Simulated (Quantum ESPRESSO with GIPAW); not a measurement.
# ¹⁹F MAS NMR of BaF₂ from first principles

Frankdicksonite (BaF₂), cubic, space group Fm3̄m (No. 225). Shieldings were computed by the GIPAW method with PBEsol in Quantum ESPRESSO, with the atoms as given. Shifts (zero: CFCl₃) follow from the shieldings by a line fitted to 13 measured values of other solids, which scatter about it by 4.9 ppm. The spectrum is drawn from the tensors for spinning at 50 kHz in 14.1 T, with lines 2.0 ppm wide; couplings between nuclei are left out.

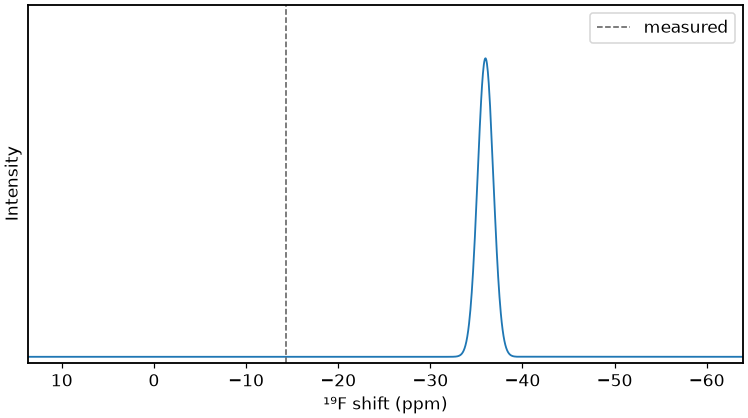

All F atoms are equivalent, each with four Ba at 2.68 Å.

Measured shift (dashed): −14.3 ppm, in “NMR parameters in alkali, alkaline earth and rare earth fluorides from first principle calculations” (2011, arXiv:1105.1645). The calculation misses it by 21.7 ppm.

Measured cost of this study's runs, whether or not they are used above (PBEsol, BaF2, 3 atoms, k-mesh 5×5×5, cutoff 55 Ry), all on 4 MPI ranks of Arm Neoverse V1, shared host:

| program | run | wall time |
| --- | --- | --- |
| Quantum ESPRESSO's pw.x | SCF | 6.3 s |
| Quantum ESPRESSO's gipaw.x | NMR shieldings | 37 s |

Each time is that of one step. Some steps read the files of earlier runs, which need not all be listed here.

[This study's Quantum ESPRESSO runs used a patched development version (8.0dev).]
